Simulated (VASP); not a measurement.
# MoSe2: structure and properties in VASP, part 3 of 3

How well does AM05 reproduce what experiment finds for MoSe2? The cell is relaxed first, and properties follow on it. The start is a cell from a database of measured crystal structures.

VASP 6.6.1, plane waves and PAW; the level of theory is named at each step.

So far, gap on the k-mesh (eV): step 2 (full relaxation (AM05)) 1.22; step 8 (response to an electric field (AM05)) 1.26; step 9 (independent-particle dielectric function (AM05)) 1.19; step 10 (core-level energies (AM05)) 1.26; step 12 (starting orbitals for the hybrid) 1.20.

The database entry behind the starting cell has ideal inner coordinates that were not refined, so it need not match the best structure at ambient conditions.

### 14. Band structure (TB-mBJ)

This step: TB-mBJ; plane waves and PAW (Mo_sv, Se) (VASP 6.6.1).

The mesh alone shows little of the dispersion and can miss band extrema, so KPOINTS_OPT adds a path through the symmetry points after the self-consistent cycle. TB-mBJ is a local potential fitted to gaps: it costs far less than a hybrid but gives no energy.

Input file INCAR:

```
SYSTEM = MoSe2
PREC = Accurate
ENCUT = 400
EDIFF = 1E-06
NELM = 150
ISMEAR = 0
SIGMA = 0.05
LREAL = .FALSE.
ALGO = Normal
METAGGA = MBJ
LASPH = .TRUE.
NBANDS = 42
LORBIT = 11
LWAVE = .FALSE.
LCHARG = .FALSE.
KPAR = 4
```

Input file POSCAR:

```
MoSe2
1.0
    3.2649915246      0.0000000000      0.0000000000
   -1.6324957624      2.8275656034      0.0000000000
    0.0000000000      0.0000000000     13.7693062551
Mo Se
2 4
Direct
    0.3333333333      0.6666666667      0.2500000000
    0.6666666667      0.3333333333      0.7500000000
    0.3333333333      0.6666666667      0.6292567208
    0.6666666667      0.3333333333      0.1292567208
    0.3333333333      0.6666666667      0.8707432792
    0.6666666667      0.3333333333      0.3707432792
```

Input file KPOINTS:

```
Automatic mesh
0
Gamma
8 8 2
0 0 0
```

Input file KPOINTS_OPT:

```
Line mode
16
Line-mode
Reciprocal
  0.00000000   0.00000000   0.00000000 GAMMA
  0.50000000   0.00000000   0.00000000 M

  0.50000000   0.00000000   0.00000000 M
  0.33333333   0.33333333   0.00000000 K

  0.33333333   0.33333333   0.00000000 K
  0.00000000   0.00000000   0.00000000 GAMMA

  0.00000000   0.00000000   0.00000000 GAMMA
  0.00000000   0.00000000   0.50000000 A

  0.00000000   0.00000000   0.50000000 A
  0.50000000   0.00000000   0.50000000 L

  0.50000000   0.00000000   0.50000000 L
  0.33333333   0.33333333   0.50000000 H

  0.33333333   0.33333333   0.50000000 H
  0.00000000   0.00000000   0.50000000 A

  0.50000000   0.00000000   0.50000000 L
  0.50000000   0.00000000   0.00000000 M

  0.33333333   0.33333333   0.00000000 K
  0.33333333   0.33333333   0.50000000 H
```

PAW data sets: Mo_sv and Se (PBE family, release 64).

On the command line:

```bash
$ mpirun -np 4 vasp_std
```

Run time: 4.5 min. Hardware: 4 MPI ranks of Intel Xeon Platinum 8375C at 2.90GHz (Ice Lake), shared host; peak memory 1.2 GiB.

This functional is a potential without an energy, so its energies, forces and stress mean nothing and are not read.

This step gave:

```
SCF cycles                        : 83
bands                             : 42
irreducible k-points              : 20
Fermi energy                      : 5.909 eV
least gap on mesh and path        : 1.375 eV
least direct gap on mesh and path : 1.532 eV
conduction bottom at k            : 0.1778, 0.1778, 0
```

The electronic bands at the labelled points (eV, zero at the valence-band top; v1 is the highest filled band, c1 the lowest empty one):

| point | v4 | v3 | v2 | v1 | c1 | c2 | c3 | c4 |
| --- | --- | --- | --- | --- | --- | --- | --- | --- |
| Γ | -1.30 | -1.24 | -0.72 | 0.00 | 2.90 | 2.90 | 2.93 | 2.93 |
| M | -0.84 | -0.78 | -0.77 | -0.75 | 1.93 | 1.95 | 2.29 | 2.47 |
| K | -2.36 | -2.36 | -0.09 | -0.01 | 1.52 | 1.52 | 2.37 | 2.89 |
| Γ | -1.30 | -1.24 | -0.72 | 0.00 | 2.90 | 2.90 | 2.93 | 2.93 |
| A | -1.31 | -1.31 | -0.21 | -0.21 | 2.91 | 2.91 | 2.91 | 2.91 |
| L | -0.80 | -0.80 | -0.77 | -0.77 | 1.94 | 1.94 | 2.39 | 2.39 |
| H | -2.41 | -2.41 | -0.05 | -0.05 | 1.53 | 1.53 | 2.61 | 2.61 |
| A | -1.31 | -1.31 | -0.21 | -0.21 | 2.91 | 2.91 | 2.91 | 2.91 |
| jump to L | -0.80 | -0.80 | -0.77 | -0.77 | 1.94 | 1.94 | 2.39 | 2.39 |
| M | -0.84 | -0.78 | -0.77 | -0.75 | 1.93 | 1.95 | 2.29 | 2.47 |
| jump to K | -2.36 | -2.36 | -0.09 | -0.01 | 1.52 | 1.52 | 2.37 | 2.89 |
| H | -2.41 | -2.41 | -0.05 | -0.05 | 1.53 | 1.53 | 2.61 | 2.61 |

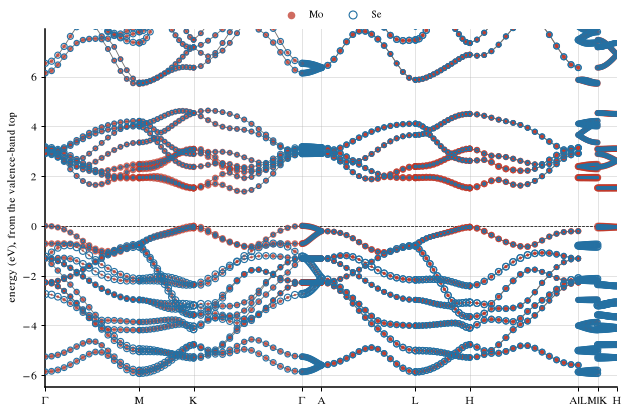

Electronic bands along the path; dots are coloured as in the legend, and their area grows with the weight.

The gap moves by +0.21 eV against AM05.

### 15. Outcome

```yaml
relaxed_volume: 21.19 Å³/atom
relaxed_conventional_cell_a_b_c: 3.265, 3.265, 13.769 Å; angles 90.0, 90.0, 120.0°
space_group_after_relaxing_within_0p02_a: P6_3/mmc (No. 194)
band_gap: 1.17 eV, indirect (least direct gap of that run 1.54 eV)
gap_among_the_points_of_the_dos_mesh_alone_an_upper_bound: 1.19 eV
highest_zone_centre_mode: 356 cm⁻¹
strongest_peak_of_eps_2_mean_over_directions: 3.04 eV
eps_1_at_zero_frequency_no_local_fields_mean: 14.0
shallowest_level_of_the_frozen_cores: Se3 3d, 47.3 eV deep
band_gap_am05_soc: 1.16 eV, indirect (least direct gap of that run 1.47 eV)
band_gap_hse06: 1.76 eV, indirect (least direct gap of that run 2.01 eV)
band_gap_tb_mbj: 1.38 eV, indirect (least direct gap of that run 1.53 eV)
```

In words: With AM05, MoSe2 relaxes to 21.19 Å³/atom in space group P6_3/mmc (held by the symmetry of the run) and has an indirect gap of 1.17 eV (1.76 eV with HSE06). Against the listed cell the volume lies +5.3 % (a -0.7 %, c +6.7 %). Response to an electric field (AM05): Mean Born effective charge: Mo1 -1.49, Se3 0.75 e. Band structure (AM05 + SOC): The path shows an indirect gap of 1.16 eV (valence top at Γ, conduction bottom between K and Γ). The least direct gap is 1.47 eV. Bands along the symmetry lines (HSE06): On this path the gap is indirect, 1.76 eV, with the valence top at Γ and the conduction bottom between K and Γ. The least direct gap is 2.01 eV. Band structure (TB-mBJ): The path shows an indirect gap of 1.38 eV (valence top at Γ, conduction bottom between K and Γ). The least direct gap is 1.53 eV. The other levels ran on the cell relaxed with AM05, and without spin-orbit coupling unless named. The gaps belong to a cell whose volume lies +5.3 % from the listed one, and gaps move with volume, which bears on their distance from experiment. LASPH was switched on together with spin-orbit coupling, so shifts put down to the coupling hold both changes. Spin-orbit coupling moves the gap of AM05 by -0.01 eV and its direct gap by -0.07 eV; the levels run without it lack a shift of about this size, which bears on their distance from experiment. Semilocal functionals usually underestimate gaps. Modes at Γ alone can't show that the crystal is stable at other wave vectors, and the LO-TO splitting is not included. The bonds form layers, and without a dispersion term the spacing between them, and what depends on it, is unreliable. No search among competing phases was made, and a listed structure need not be the one stable at ambient conditions. All values are for a static lattice at zero temperature.

Calculation against experiment:

```
                 quantity  measured             AM05  AM05, spin-orbit coupling            HSE06           TB-mBJ
   lattice constant a (Å)     3.285   3.265 (-0.6 %)                          -                -                -
   lattice constant c (Å)    12.921  13.769 (+6.6 %)                          -                -                -
band gap (least gap) (eV)      1.16  1.17 (+0.01 eV)            1.16 (-0.00 eV)  1.76 (+0.60 eV)  1.38 (+0.22 eV)
   Raman mode, E1g (cm⁻¹)     167.8     169 (+0.7 %)                          -                -                -
   Raman mode, A1g (cm⁻¹)     240.6     242 (+0.5 %)                          -                -                -
```

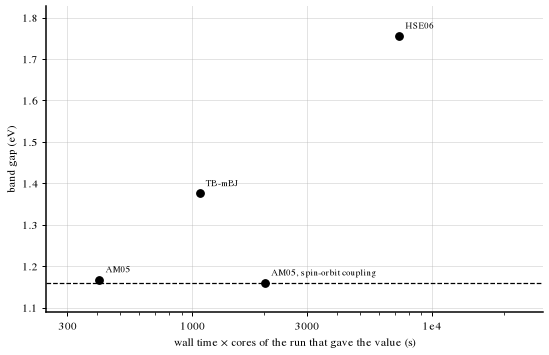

The band gap by level, against the cost of each run; the dashed line is the measured value.

Measured values from arxiv:1906.09923 (2019) and arxiv:2208.02505 (2022).

Verdict: The lattice constant a is off by -0.6 %: good agreement. The lattice constant c is off by +6.6 %: a clear miss. For the band gap, of the levels listed nearest comes AM05, spin-orbit coupling (-0.00 eV, good agreement) and farthest HSE06 (+0.60 eV, a clear miss). An optical gap can lie under the band gap by the exciton's binding. Zero-point and thermal motion shift the measured gap. The Raman mode is off by +0.7 %: good agreement. The Raman mode is off by +0.5 %: good agreement. The grades are ours: good and fair within 0.7 and 1.5 % for the lattice constant a, 0.8 and 2 % for the lattice constant c and 3 and 7 % for the Raman mode. For lattice constants and Raman mode the calculation has a static lattice, without zero-point motion or thermal expansion.

[Lines on the potential files, build, host, timing and source positions are cut from VASP's logs without a mark.]

[Logs are printed without paths, hosts, clocks, repeated set-up lines and the standing remarks that a program may print on its own settings, such as how far it seeks lower states.]

[Hosts, paths, dates, database ids (printed as entryN), source tags and the programs' standing remarks are cut or masked in the printed files.]

[A measured line is paired with the nearest computed mode of its activity, which favours agreement.]

[In band tables of VASP the shares of atoms and orbitals are scaled to a sum of 1 inside the atoms' spheres.]
